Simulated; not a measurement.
**Si: single-point calculation**

Si (P6₃/mmc, 4 atoms in the cell), computed with DFT LDA, scalar-relativistic, plane waves, PAW, PAW set soft_1, no spin polarisation.

The structure derives from a Materials Project entry.

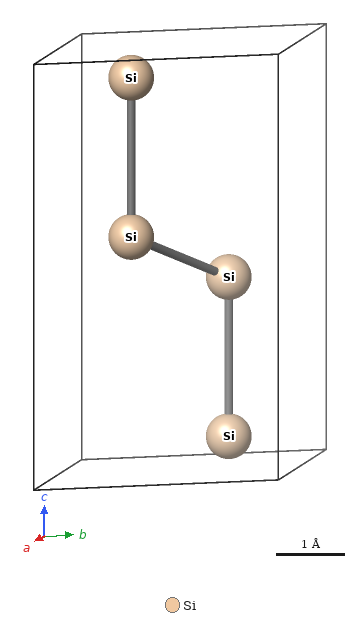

Figure 1. The structure as given in the input (ball-and-stick view of the cell of the calculation, seen slightly off an axis). An atom can appear more than once, as a periodic image.

**Input file**
```yaml
crystal:
  lattice:
    - [3.8313174605, 0.0, 0.0]
    - [-1.9156587303, 3.3180182508, 0.0]
    - [0.0, 0.0, 6.3326220002]
  atoms:
    - { symbol: Si, position: [0.33333333, 0.66666667, 0.0630095] }
    - { symbol: Si, position: [0.66666667, 0.33333333, 0.5630095] }
    - { symbol: Si, position: [0.33333333, 0.66666667, 0.4369905] }
    - { symbol: Si, position: [0.66666667, 0.33333333, 0.9369905] }
basis:
  ecutwfc: 420
kpoints:
  mp_grid: { grid: [6, 6, 4] }
hamiltonian:
  xc: lda
  pseudopotentials: { kind: paw, paw: { folder: soft_1 } }
scf:
  occupations: { method: gaussian, width: 0.1 }
output:
  forces: true
  stress: true
  eigenvalues: true
```

Hardware: 2 threads of AMD EPYC (Zen 5), 32 GiB of memory available, shared host.

Run as:
```bash
dft run input.yaml --threads 2 --pin off --max-ram 6144MiB --backend cpu --events-out ev --progress --plain --runs-dir out
```

**The program's output**
```
Warning: [file] the record states the generating functional pbe (its physics header spells it `PBE`), which answers neither for hamiltonian.xc's functional nor for the lda family's — results may be inconsistent (PPs are generated against a specific XC)
Engine: dft, x86_64-unknown-linux-gnu
Pseudopotentials: kind: paw
Pseudopotential: Si, paw, valence charge 4, recommended cutoff 420 eV (normal), [file]
Functional definition: SPW92
  exchange = slater_x
  correlation = pw_c
Crystal: 4 atoms, lattice volume = 80.503 Å³
Basis set: ecut = 420 eV, 1581 PW (Γ)
Bands: 12, of which v1, the nominal top of the filled ones, is band 8 counted from 1 (7 counted from 0)
Symmetry: 24 space group operations
Space group: P63/mmc (ITA 194), of the structure as read, at distance tolerance 4.3e-5 Å
k-points: 21 of 144
Non-local potential: Si, projectors of the file, l = 0: 2, l = 1: 2, l = 2: 1
PAW form: soft (Blöchl's): semilocal exchange-correlation on the pseudo side does not see the compensation charge
PAW frozen core: Si, regenerated for the run's functional, and the local potential with it (the file was generated under x = pbe(κ = 0.804, μ = 0.2195149727645171), c = pbe(β = 0.06672455060314922))
PAW one-centre angular grid: Si, 110 points (default); XC on 64 Gauss nodes
Initial density: superposition of atomic densities (chi_scale 0.1, normalization cell)
Initial wavefunctions: pseudopotential atomic-orbital guess
Functional: x = slater, c = lda
SCF iter   1: F=—  HF=-2435.040777 eV  |F-HF|=—  |Δ(HF+E_count)|=         —  Δρ=4.59e-2  dr2=1.63e0  ethr=3.10e-3  ⟨swp⟩=6.7  Hψ=1941  notcnv=0
preconditioner: auto → none  [insulator: Δε(μ)=0.764 eV  Ē_g=8.000 eV  σ=0.100 eV  W_gap=1.00  n_scr=10 (ndim 8)  ℏωp=16.6 eV  f_vac=0.000  D(μ)=0.00/eV (n_scr^D=0)  ε∞_Penn≈5.3]
SCF iter   2: F=—  HF=-2434.585417 eV  |F-HF|=—  |Δ(HF+E_count)|=   4.55e-1  Δρ=1.91e-2  dr2=2.32e-1  ethr=3.10e-3  ⟨swp⟩=3.3  Hψ=677  notcnv=0
SCF iter   3: F=—  HF=-2434.522952 eV  |F-HF|=—  |Δ(HF+E_count)|=   6.25e-2  Δρ=1.70e-3  dr2=1.57e-3  ethr=1.45e-3  ⟨swp⟩=3.0  Hψ=484  notcnv=0
SCF iter   4: F=—  HF=-2434.522798 eV  |F-HF|=—  |Δ(HF+E_count)|=   1.54e-4  Δρ=6.21e-5  dr2=2.68e-6  ethr=9.81e-6  ⟨swp⟩=2.1  Hψ=409  notcnv=0
SCF iter   5: F=—  HF=-2434.522802 eV  |F-HF|=—  |Δ(HF+E_count)|=   4.29e-6  Δρ=1.88e-5  dr2=1.96e-7  ethr=6.25e-10  ⟨swp⟩=8.8  Hψ=1664  notcnv=0
SCF iter   6: F=-2434.522802 eV  HF=-2434.522802 eV  |F-HF|=1.43e-9  |Δ(HF+E_count)|=   9.59e-9  Δρ=2.66e-6  dr2=4.75e-9  ethr=6.25e-10  ⟨swp⟩=4.6  Hψ=869  notcnv=0
SCF 1 converged in 6 iterations: F = -2434.522802 eV  dr2 = 4.75e-9
  greatest PAW one-centre occupation: 0.627 electrons in one spin orbital (limit 2), on the Si atom at site 3 (counted from 0), in its partial waves of l = 0
SCF converged after 6 iterations
Free energy (F): -2434.522802 eV
Harris-Foulkes:  -2434.522802 eV  (|F-HF|=1.43e-9)
Internal energy: -2434.522635 eV  (E = F + TS)
E sigma→0 (E₀):  -2434.522719 eV
Entropy (-TS):   -0.000168 eV (-0.042 meV/atom)
Fermi energy:    6.393771 eV
--- Per-component energies (eV) ---
  E_band       = 14.898990
  E_kinetic    = 162.482961
  E_local      = -103.652310  (includes V_loc(G=0)·N_el)
  E_nonlocal   = 95.156859
  E_hartree    = 30.519745
  E_xc         = -223.769966
  E_vxc        = -191.899567  (∫ρ·V_xc dr)
  E_paw        = -1939.940638  (= ΣΔE_a)
  E_vpaw       = -8.228824  (= ΣTr[D̂ρ^β])
  E_aug_tail   = 0.000145  (compensation charges beyond the density's cutoff)
  E_ewald      = -455.656753
  E_core_change = 0.337323  (= ΣΔE_core)
  E_smearing   = -0.000168  (= −TS)
  E_closure    = 0.000000  (closes the sum)
  Σ components = -2434.522802   (vs F -2434.522802, Δ=0.00e0)
--- Forces (eV/Å), atoms counted from 1 ---
  atom   1  Si     0.00000000     0.00000000    -0.02263647
  atom   2  Si    -0.00000000    -0.00000000    -0.02263647
  atom   3  Si     0.00000000     0.00000000     0.02263647
  atom   4  Si    -0.00000000    -0.00000000     0.02263647
  max |Σ_I F_I| component: 6.01e-17 eV/Å
--- Stress (GPa, compression-positive) ---
       -1.957655       0.000000       0.000000
        0.000000      -1.957655       0.000000
        0.000000       0.000000      -2.103548
  P = ⅓ Tr σ = -2.0063 GPa (-20.063 kbar)
--- Band table (eV; the first three rows and the last of 21) ---
  k-point 0: bands = ["-5.9558", "-3.6678", "-0.9982", "4.7287", "4.7287", "5.8925", "6.2434", "6.2434", "7.1605", "8.2060", "8.2060", "8.5188"]
  k-point 1: bands = ["-5.7546", "-4.2899", "0.0024", "4.2860", "4.8838", "4.8838", "5.9041", "5.9041", "7.3644", "8.5183", "8.5183", "8.7079"]
  k-point 2: bands = ["-5.1679", "-5.1679", "1.9889", "1.9889", "5.3188", "5.3188", "5.3188", "5.3188", "7.9447", "7.9447", "9.1832", "9.1832"]
  k-point 20: bands = ["-2.5107", "-2.5107", "-1.1850", "-1.1850", "1.7332", "1.7332", "4.2520", "4.2520", "7.7255", "7.7255", "9.7514", "9.7514"]
```

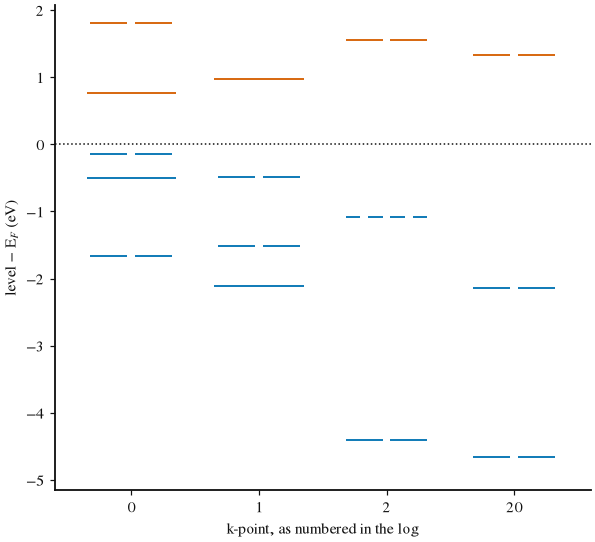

Figure 2. Kohn–Sham levels near the Fermi level (dotted) at the few k-points that the log prints; levels within 0.02 eV of each other stand side by side. Among these points the highest filled and lowest empty levels are 0.92 eV apart; the gap on the full mesh, 0.31 eV, has an edge at a point that isn't printed.

**Key numbers**

| quantity | value |
| --- | --- |
| outcome | converged |
| space group (tolerance 0.01 Å) | P6₃/mmc (194) |
| electrons treated | 16 |
| free energy | −2434.5228 eV |
| Fermi energy | 6.394 eV |
| gap on the k-point mesh | 0.31 eV |
| pressure | −2.01 GPa |
| largest force (length of the vector) | 0.023 eV/Å |
| peak memory | 0.35 GiB |

**Notes**

Warnings of the run: the PAW datasets were made with another functional.
